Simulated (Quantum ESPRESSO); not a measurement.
**Strain and the band edges of RbCl**

Wanted: volume and shear deformation potentials of RbCl, with elastic constants from the same runs. The cell was relaxed beforehand at this level; its volume lies 11.1 % under that of the starting entry.

Program: Quantum ESPRESSO 7.5. Level of theory: DFT LDA, scalar-relativistic, plane waves, PseudoDojo stringent norm-conserving pseudopotentials. Results are calculated unless marked as measured.

## 1. Starting point

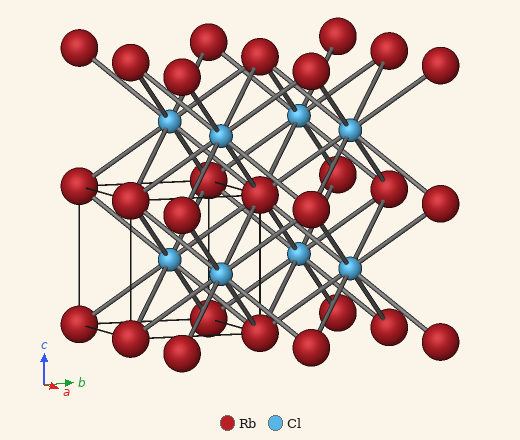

Start, viewed slightly off an axis; rubidium red, chlorine blue. 2×2×2 cells are drawn. Some periodic images of atoms are drawn too.

## 2. Ground state

The self-consistent density of the unstrained cell, on which its band runs build.

scf.in

```
 &control
    calculation='scf',
    prefix='x',
    outdir='./tmp',
    pseudo_dir='./pseudo',
    tprnfor=.true.,
    tstress=.true.,
 /
 &system
    ibrav=0,
    nat=2,
    ntyp=2,
    ecutwfc=56.0,
    occupations='fixed',
    nbnd=10,
 /
 &electrons
    conv_thr=1.0d-12,
    mixing_beta=0.7,
    electron_maxstep=100,
 /
ATOMIC_SPECIES
 Rb     85.4678  Rb.upf
 Cl     35.4500  Cl.upf
CELL_PARAMETERS angstrom
     3.784861856    0.000000000    0.000000000
     0.000000000    3.784861856    0.000000000
     0.000000000    0.000000000    3.784861856
ATOMIC_POSITIONS crystal
 Rb     0.000000000   0.000000000   0.000000000
 Cl     0.500000000   0.500000000   0.500000000
K_POINTS automatic
 6 6 6 0 0 0
```

The run is started by

```console
> OMP_NUM_THREADS=1 mpirun -n 4 pw.x -nk 4 -in scf.in > scf.out
```

Output:

```text
Program PWSCF v.7.5

     This program is part of the open-source Quantum ESPRESSO suite
     for quantum simulation of materials; please cite
         "P. Giannozzi et al., J. Phys.:Condens. Matter 21 395502 (2009);
         "P. Giannozzi et al., J. Phys.:Condens. Matter 29 465901 (2017);
         "P. Giannozzi et al., J. Chem. Phys. 152 154105 (2020);
     in publications or presentations arising from this work. More details at

     Message from routine setup:
[...]
Total force =     0.000000     Total SCF correction =     0.000000

     Computing stress (Cartesian axis) and pressure

          total   stress  (Ry/bohr**3)                   (kbar)     P=       -0.19
  -0.00000131   0.00000000   0.00000000           -0.19        0.00        0.00
   0.00000000  -0.00000131   0.00000000            0.00       -0.19        0.00
   0.00000000   0.00000000  -0.00000131            0.00        0.00       -0.19

     Writing all to output data dir ./tmp/x.save/ :
     XML data file, charge density, pseudopotentials, collected wavefunctions

   JOB DONE.
[key lines of the parts left out:]
!    total energy              =     -87.30499200 Ry
convergence has been achieved in  10 iterations
```

The job ended after 2.6 s (4 MPI ranks of Arm Neoverse V2, shared host; peak memory 0.08 GiB).

This step gave:

| Item | Value |
| --- | --- |
| free energy | -1187.8449 eV |
| energy per atom | -593.9225 eV |
| volume per atom | 27.11 Å³ |
| pressure | -0.019 GPa |
| gap on the ground-state mesh | 5.101 eV |

At this level the gap is 5.10 eV on the k-mesh of the self-consistent run, which can miss the band edges.

## 3. Effective masses

Central differences along 13 directions give the curvature at each extremum. Two step lengths are used, which the caption names.

bands.in

```
 &control
  verbosity = 'high'
    calculation='bands',
    prefix='x',
    outdir='./tmp',
    pseudo_dir='./pseudo',
 /
 &system
  nbnd = 16
    ibrav=0,
    nat=2,
    ntyp=2,
    ecutwfc=56.0,
    occupations='fixed',
 /
 &electrons
  diago_full_acc = .true.
  diago_thr_init = 1.0d-9
    conv_thr=1.0d-12,
    mixing_beta=0.7,
    electron_maxstep=100,
 /
ATOMIC_SPECIES
 Rb     85.4678  Rb.upf
 Cl     35.4500  Cl.upf
CELL_PARAMETERS angstrom
     3.784861856    0.000000000    0.000000000
     0.000000000    3.784861856    0.000000000
     0.000000000    0.000000000    3.784861856
ATOMIC_POSITIONS crystal
 Rb     0.000000000   0.000000000   0.000000000
 Cl     0.500000000   0.500000000   0.500000000
K_POINTS crystal
 212
   0.000000000  0.000000000  0.000000000 1
   0.004819036  0.000000000  0.000000000 1
   0.000000000  0.004819036  0.000000000 1
   0.000000000  0.000000000  0.004819036 1
   0.003407573  0.003407573  0.000000000 1
   0.003407573 -0.003407573  0.000000000 1
   0.003407573  0.000000000  0.003407573 1
   0.003407573  0.000000000 -0.003407573 1
      [... 204 more points cut here ...]
```

The run is started by

```console
> OMP_NUM_THREADS=1 mpirun -n 4 pw.x -nk 4 -in bands.in > bands.out
```

Output:

```text
[banner, memory and clock lines left out]
Program PWSCF v.7.5

     Atomic positions and unit cell read from directory:
     ./tmp/x.save/

     Message from routine setup:
     using ibrav=0 with symmetry is DISCOURAGED, use correct ibrav instead

     G-vector sticks info

     bravais-lattice index     =            0
     lattice parameter (alat)  =       7.1524  a.u.
     unit-cell volume          =     365.8868 (a.u.)^3
     number of atoms/cell      =            2
     number of atomic types    =            2
     number of electrons       =        16.00
[...]
k = 0.0048 0.0000 0.0000 (  2553 PWs)   bands (ev):

   -20.8753  -9.0756  -4.7370  -4.7369  -4.7369   3.3663   3.3668   3.3668
[...]
k = 0.0000 0.0048 0.0000 (  2553 PWs)   bands (ev):

[...]
k = 0.0000 0.0000 0.0048 (  2553 PWs)   bands (ev):

[...]
[... levels at further points cut ...]
          k = 0.0104-0.0104-0.0104 (  2553 PWs)   bands (ev):

   -20.8751  -9.0758  -4.7376  -4.7376  -4.7359   3.3608   3.3652   3.3652
     8.5511   9.2510   9.2510  14.6411  14.6411  14.6540  17.5863  17.5863

     XML data file, pseudopotentials, collected wavefunctions
```

Run time: 16 s. Hardware: 4 MPI ranks; peak memory 0.08 GiB; 65 s of CPU time.

This step gave:

```yaml
gap: 5.101 eV
least_direct_gap_at_the_extrema: 5.174 eV
```

Principal masses from central differences at 0.008 and 0.03 1/Å; none where several bands meet, where no mass tensor could be fitted or where the gap at the point is too small for a parabola; 0.04 and 0.08 1/Å away from Γ, extrapolated to zero step, since the plane-wave count jumps with k. Band extrema:

```csv
band,point,k1,k2,k3,valleys in the zone,degeneracy,E - E_VBM (eV),direct gap there (eV),m1 (m_e),m2 (m_e),m3 (m_e),DOS mass of one valley (m_e),conductivity mass (m_e),non-parabolicity (1/eV)
conduction,Γ,0,0,0,1,1,5.101,5.174,0.336,0.336,0.336,0.336,0.336,-
conduction,M,0,-0.5,-0.5,3,1,5.944,5.944,0.378,0.603,0.603,0.516,0.503,-
valence,M,0,-0.5,-0.5,3,1,0,5.944,0.515,3.67,3.67,1.91,1.21,-
valence,Γ,0,0,0,1,3,-0.0728,5.174,-,-,-,-,-,-
```

The refined gap is 5.101 eV, within a few meV of the value on the ground-state mesh.

## 4. Ground state of the strained cell: uniform, +1 %

Uniform scaling of the cell gives the volume potentials and the stiffness against it.

The cell differs from the one that the last finished run ended in (a 3.785 → 3.823 Å, b 3.785 → 3.823 Å, c 3.785 → 3.823 Å).

Edit scf.in of step 2 so:

```diff
@@ -17,3 +17,3 @@
  &electrons
-    conv_thr=1.0d-12,
+    conv_thr=1.0d-10,
     mixing_beta=0.7,
@@ -25,5 +25,5 @@
 CELL_PARAMETERS angstrom
-     3.784861856    0.000000000    0.000000000
-     0.000000000    3.784861856    0.000000000
-     0.000000000    0.000000000    3.784861856
+     3.822710475    0.000000000    0.000000000
+     0.000000000    3.822710475    0.000000000
+     0.000000000    0.000000000    3.822710475
 ATOMIC_POSITIONS crystal
@@ -32,2 +32,2 @@
 K_POINTS automatic
- 6 6 6 0 0 0
+ 4 4 4 0 0 0
```

The run is started by

```console
> OMP_NUM_THREADS=1 mpirun -n 4 pw.x -nk 4 -in scf.in > scf.out
```

Output:

```text
[banner, memory and clock lines left out]
Program PWSCF v.7.5

     Message from routine setup:
     using ibrav=0 with symmetry is DISCOURAGED, use correct ibrav instead

     G-vector sticks info

     bravais-lattice index     =            0
     lattice parameter (alat)  =       7.2239  a.u.
     unit-cell volume          =     376.9735 (a.u.)^3
     number of atoms/cell      =            2
     number of atomic types    =            2
     number of electrons       =        16.00
[...]
atom    2 type  2   force =     0.00000000    0.00000000    0.00000000

     Total force =     0.000000     Total SCF correction =     0.000000

     Computing stress (Cartesian axis) and pressure

          total   stress  (Ry/bohr**3)                   (kbar)     P=       -7.46
  -0.00005074   0.00000000   0.00000000           -7.46        0.00        0.00
   0.00000000  -0.00005074   0.00000000            0.00       -7.46        0.00
   0.00000000   0.00000000  -0.00005074            0.00        0.00       -7.46

     XML data file, charge density, pseudopotentials, collected wavefunctions
[key lines of the parts left out:]
!    total energy              =     -87.30456255 Ry
convergence has been achieved in   9 iterations
```

Run time: 1.9 s. Hardware: 4 MPI ranks; peak memory 0.3 GiB; 7.1 s of CPU time.

A gap read on the k-mesh alone can miss the band edges.

## 5. Strained cell: uniform, +1 %

The levels at the band extrema in this cell.

bands.in

```
 &control
  verbosity = 'high'
    calculation='bands',
    prefix='x',
    outdir='./tmp',
    pseudo_dir='./pseudo',
 /
 &system
  nbnd = 14
    ibrav=0,
    nat=2,
    ntyp=2,
    ecutwfc=56.0,
    occupations='fixed',
 /
 &electrons
  diago_full_acc = .true.
  diago_thr_init = 1.0d-9
    conv_thr=1.0d-10,
    mixing_beta=0.7,
    electron_maxstep=100,
 /
ATOMIC_SPECIES
 Rb     85.4678  Rb.upf
 Cl     35.4500  Cl.upf
CELL_PARAMETERS angstrom
     3.822710475    0.000000000    0.000000000
     0.000000000    3.822710475    0.000000000
     0.000000000    0.000000000    3.822710475
ATOMIC_POSITIONS crystal
 Rb     0.000000000   0.000000000   0.000000000
 Cl     0.500000000   0.500000000   0.500000000
K_POINTS crystal
 4
   0.000000000  0.000000000  0.000000000 1
   0.000000000  0.500000000  0.500000000 1
   0.500000000  0.000000000  0.500000000 1
   0.500000000  0.500000000  0.000000000 1
```

The run is started by

```console
> OMP_NUM_THREADS=1 mpirun -n 4 pw.x -nk 4 -in bands.in > bands.out
```

Output:

```text
[banner, memory and clock lines left out]
Program PWSCF v.7.5

     Atomic positions and unit cell read from directory:
     ./tmp/x.save/

     Message from routine setup:
     using ibrav=0 with symmetry is DISCOURAGED, use correct ibrav instead

     G-vector sticks info

     bravais-lattice index     =            0
     lattice parameter (alat)  =       7.2239  a.u.
     unit-cell volume          =     376.9735 (a.u.)^3
     number of atoms/cell      =            2
     number of atomic types    =            2
     number of electrons       =        16.00
[...]
8.1051   9.0045   9.0045  14.2751  14.2751  14.2751

          k = 0.0000 0.5000 0.5000 (  2680 PWs)   bands (ev):

   -21.0896  -9.0547  -5.6815  -5.6815  -4.8963   2.2503   2.2503   3.1647
     9.0817   9.9189  11.8964  11.8964  15.3966  15.3966

          k = 0.5000 0.0000 0.5000 (  2680 PWs)   bands (ev):

   -21.0896  -9.0547  -5.6815  -5.6815  -4.8963   2.2503   2.2503   3.1647
     9.0817   9.9189  11.8964  11.8964  15.3966  15.3966

          k = 0.5000 0.5000 0.0000 (  2680 PWs)   bands (ev):

   -21.0896  -9.0547  -5.6815  -5.6815  -4.8963   2.2503   2.2503   3.1647
     9.0817   9.9189  11.8964  11.8964  15.3966  15.3966

     XML data file, pseudopotentials, collected wavefunctions
```

Run time: 0.98 s. Hardware: 4 MPI ranks; peak memory 0.3 GiB.

From the highest filled level of the list; bands 1 to 8 are filled. Levels at the listed points:

```
 k1   k2   k3  band 6 (eV)  band 7 (eV)  band 8 (eV)  band 9 (eV)  band 10 (eV)  band 11 (eV)
  0    0    0      -0.0809      -0.0809      -0.0809         4.94          5.84          5.84
  0  0.5  0.5      -0.9143      -0.9143            0        5.917         6.754         8.732
0.5    0  0.5      -0.9143      -0.9143            0        5.917         6.754         8.732
0.5  0.5    0      -0.9143      -0.9143            0        5.917         6.754         8.732
```

## 6. Ground state of the strained cell: uniform, -1 %

The same strain reversed: the difference of the two runs gives the linear term.

The cell differs from the one that the last finished run ended in (a 3.823 → 3.747 Å, b 3.823 → 3.747 Å, c 3.823 → 3.747 Å).

Edit scf.in of step 4 so:

```diff
@@ -25,5 +25,5 @@
 CELL_PARAMETERS angstrom
-     3.822710475    0.000000000    0.000000000
-     0.000000000    3.822710475    0.000000000
-     0.000000000    0.000000000    3.822710475
+     3.747013237    0.000000000    0.000000000
+     0.000000000    3.747013237    0.000000000
+     0.000000000    0.000000000    3.747013237
 ATOMIC_POSITIONS crystal
```

The run is started by

```console
> OMP_NUM_THREADS=1 mpirun -n 4 pw.x -nk 4 -in scf.in > scf.out
```

Output:

```text
[banner, memory and clock lines left out]
Program PWSCF v.7.5

     Message from routine setup:
     using ibrav=0 with symmetry is DISCOURAGED, use correct ibrav instead

     G-vector sticks info

     bravais-lattice index     =            0
     lattice parameter (alat)  =       7.0808  a.u.
     unit-cell volume          =     355.0196 (a.u.)^3
     number of atoms/cell      =            2
     number of atomic types    =            2
     number of electrons       =        16.00
[...]
atom    2 type  2   force =     0.00000000    0.00000000    0.00000000

     Total force =     0.000000     Total SCF correction =     0.000000

     Computing stress (Cartesian axis) and pressure

          total   stress  (Ry/bohr**3)                   (kbar)     P=        8.78
   0.00005970   0.00000000   0.00000000            8.78        0.00        0.00
   0.00000000   0.00005970   0.00000000            0.00        8.78        0.00
   0.00000000   0.00000000   0.00005970            0.00        0.00        8.78

     XML data file, charge density, pseudopotentials, collected wavefunctions
[key lines of the parts left out:]
!    total energy              =     -87.30449213 Ry
convergence has been achieved in  10 iterations
```

It took 1.9 s on 4 MPI ranks; peak memory 0.3 GiB.

The run ends at a pressure of 0.88 GPa.

## 7. Strained cell: uniform, -1 %

Edit bands.in of step 5 so:

```diff
@@ -26,5 +26,5 @@
 CELL_PARAMETERS angstrom
-     3.822710475    0.000000000    0.000000000
-     0.000000000    3.822710475    0.000000000
-     0.000000000    0.000000000    3.822710475
+     3.747013237    0.000000000    0.000000000
+     0.000000000    3.747013237    0.000000000
+     0.000000000    0.000000000    3.747013237
 ATOMIC_POSITIONS crystal
```

The run is started by

```console
> OMP_NUM_THREADS=1 mpirun -n 4 pw.x -nk 4 -in bands.in > bands.out
```

Output:

```text
[banner, memory and clock lines left out]
Program PWSCF v.7.5

     Atomic positions and unit cell read from directory:
     ./tmp/x.save/

     Message from routine setup:
     using ibrav=0 with symmetry is DISCOURAGED, use correct ibrav instead

     G-vector sticks info

     bravais-lattice index     =            0
     lattice parameter (alat)  =       7.0808  a.u.
     unit-cell volume          =     355.0196 (a.u.)^3
     number of atoms/cell      =            2
     number of atomic types    =            2
     number of electrons       =        16.00
[...]
9.0013   9.4935   9.4935  15.0299  15.0299  15.0299

          k = 0.0000 0.5000 0.5000 (  2496 PWs)   bands (ev):

   -20.4212  -8.5593  -5.1276  -5.1276  -4.1896   2.7941   2.7941   3.7336
     9.6971  10.5650  12.5161  12.5161  16.5600  16.5600

          k = 0.5000 0.0000 0.5000 (  2496 PWs)   bands (ev):

   -20.4212  -8.5593  -5.1276  -5.1276  -4.1896   2.7941   2.7941   3.7336
     9.6971  10.5650  12.5161  12.5161  16.5600  16.5600

          k = 0.5000 0.5000 0.0000 (  2496 PWs)   bands (ev):

   -20.4212  -8.5593  -5.1276  -5.1276  -4.1896   2.7941   2.7941   3.7336
     9.6971  10.5650  12.5161  12.5161  16.5600  16.5600

     XML data file, pseudopotentials, collected wavefunctions
```

Elapsed: 0.97 s, on 4 MPI ranks; peak memory 0.3 GiB; 3.5 s of CPU time.

From the highest filled level of the list; bands 1 to 8 are filled. Levels at the listed points:

| k1 | k2 | k3 | band 6 (eV) | band 7 (eV) | band 8 (eV) | band 9 (eV) | band 10 (eV) | band 11 (eV) |
| --- | --- | --- | --- | --- | --- | --- | --- | --- |
| 0 | 0 | 0 | -0.0634 | -0.0634 | -0.0634 | 5.268 | 5.76 | 5.76 |
| 0 | 0.5 | 0.5 | -0.9394 | -0.9394 | 0 | 5.963 | 6.831 | 8.783 |
| 0.5 | 0 | 0.5 | -0.9394 | -0.9394 | 0 | 5.963 | 6.831 | 8.783 |
| 0.5 | 0.5 | 0 | -0.9394 | -0.9394 | 0 | 5.963 | 6.831 | 8.783 |

## 8. Ground state of the strained cell: along z, +1 %

A stretch along z lowers the symmetry: it can split degenerate edges and shift valleys on the z axis against those on x and y.

The cell differs from the one that the last finished run ended in (a 3.747 → 3.785 Å, b 3.747 → 3.785 Å, c 3.747 → 3.823 Å).

Edit scf.in of step 6 so:

```diff
@@ -25,5 +25,5 @@
 CELL_PARAMETERS angstrom
-     3.747013237    0.000000000    0.000000000
-     0.000000000    3.747013237    0.000000000
-     0.000000000    0.000000000    3.747013237
+     3.784861856    0.000000000    0.000000000
+     0.000000000    3.784861856    0.000000000
+     0.000000000    0.000000000    3.822710475
 ATOMIC_POSITIONS crystal
```

The run is started by

```console
> OMP_NUM_THREADS=1 mpirun -n 4 pw.x -nk 4 -in scf.in > scf.out
```

Output:

```text
[banner, memory and clock lines left out]
Program PWSCF v.7.5

     Message from routine setup:
     using ibrav=0 with symmetry is DISCOURAGED, use correct ibrav instead

     G-vector sticks info

     bravais-lattice index     =            0
     lattice parameter (alat)  =       7.1524  a.u.
     unit-cell volume          =     369.5456 (a.u.)^3
     number of atoms/cell      =            2
     number of atomic types    =            2
     number of electrons       =        16.00
[...]
atom    2 type  2   force =     0.00000000    0.00000000    0.00000000

     Total force =     0.000000     Total SCF correction =     0.000000

     Computing stress (Cartesian axis) and pressure

          total   stress  (Ry/bohr**3)                   (kbar)     P=       -2.62
  -0.00000908   0.00000000   0.00000000           -1.34        0.00        0.00
   0.00000000  -0.00000908   0.00000000            0.00       -1.34        0.00
   0.00000000   0.00000000  -0.00003519            0.00        0.00       -5.18

     XML data file, charge density, pseudopotentials, collected wavefunctions
[key lines of the parts left out:]
!    total energy              =     -87.30477296 Ry
convergence has been achieved in   9 iterations
```

The job ended after 2.4 s (4 MPI ranks; peak memory 0.3 GiB).

The run ends at a pressure of -0.26 GPa.

## 9. Strained cell: along z, +1 %

Edit bands.in of step 7 so:

```diff
@@ -26,5 +26,5 @@
 CELL_PARAMETERS angstrom
-     3.747013237    0.000000000    0.000000000
-     0.000000000    3.747013237    0.000000000
-     0.000000000    0.000000000    3.747013237
+     3.784861856    0.000000000    0.000000000
+     0.000000000    3.784861856    0.000000000
+     0.000000000    0.000000000    3.822710475
 ATOMIC_POSITIONS crystal
```

The run is started by

```console
> OMP_NUM_THREADS=1 mpirun -n 4 pw.x -nk 4 -in bands.in > bands.out
```

Output:

```text
[banner, memory and clock lines left out]
Program PWSCF v.7.5

     Atomic positions and unit cell read from directory:
     ./tmp/x.save/

     Message from routine setup:
     using ibrav=0 with symmetry is DISCOURAGED, use correct ibrav instead

     G-vector sticks info

     bravais-lattice index     =            0
     lattice parameter (alat)  =       7.1524  a.u.
     unit-cell volume          =     369.5456 (a.u.)^3
     number of atoms/cell      =            2
     number of atomic types    =            2
     number of electrons       =        16.00
[...]
8.3922   9.1447   9.1854  14.4867  14.4867  14.5933

          k = 0.0000 0.5000 0.4950 (  2632 PWs)   bands (ev):

   -20.8736  -8.8976  -5.5159  -5.4787  -4.6627   2.4149   2.4408   3.3647
     9.2755  10.1598  12.1178  12.1579  15.7400  15.7701

          k = 0.5000 0.0000 0.4950 (  2632 PWs)   bands (ev):

   -20.8736  -8.8976  -5.5159  -5.4787  -4.6627   2.4149   2.4408   3.3647
     9.2755  10.1598  12.1178  12.1579  15.7400  15.7701

          k = 0.5000 0.5000 0.0000 (  2632 PWs)   bands (ev):

   -20.8682  -8.8855  -5.5047  -5.5047  -4.6732   2.4202   2.4202   3.3191
     9.2958  10.0668  12.0217  12.0217  15.8126  15.8126

     XML data file, pseudopotentials, collected wavefunctions
```

Elapsed: 0.97 s, on 4 MPI ranks; peak memory 0.3 GiB; 3.5 s of CPU time.

From the highest filled level of the list; bands 1 to 8 are filled. Levels at the listed points:

```
 k1   k2   k3  band 6 (eV)  band 7 (eV)  band 8 (eV)  band 9 (eV)  band 10 (eV)  band 11 (eV)
  0    0    0       -0.123      -0.0752      -0.0752        5.027          5.78         5.821
  0  0.5  0.5      -0.9498      -0.9239            0        5.911         6.795         8.753
0.5    0  0.5      -0.9498      -0.9239            0        5.911         6.795         8.753
0.5  0.5    0      -0.9445      -0.9445      -0.0456        5.931         6.702         8.657
```

(Continued in part 2 of 2.)

[Launcher and loader lines and one remark on files are left out of these logs.]

[Logs are printed without paths, hosts, clocks, repeated set-up lines and the standing remarks that a program may print on its own settings, such as how far it seeks lower states.]

[Hosts, paths, dates, database ids (printed as entryN), source tags and the programs' standing remarks are cut or masked in the printed files.]
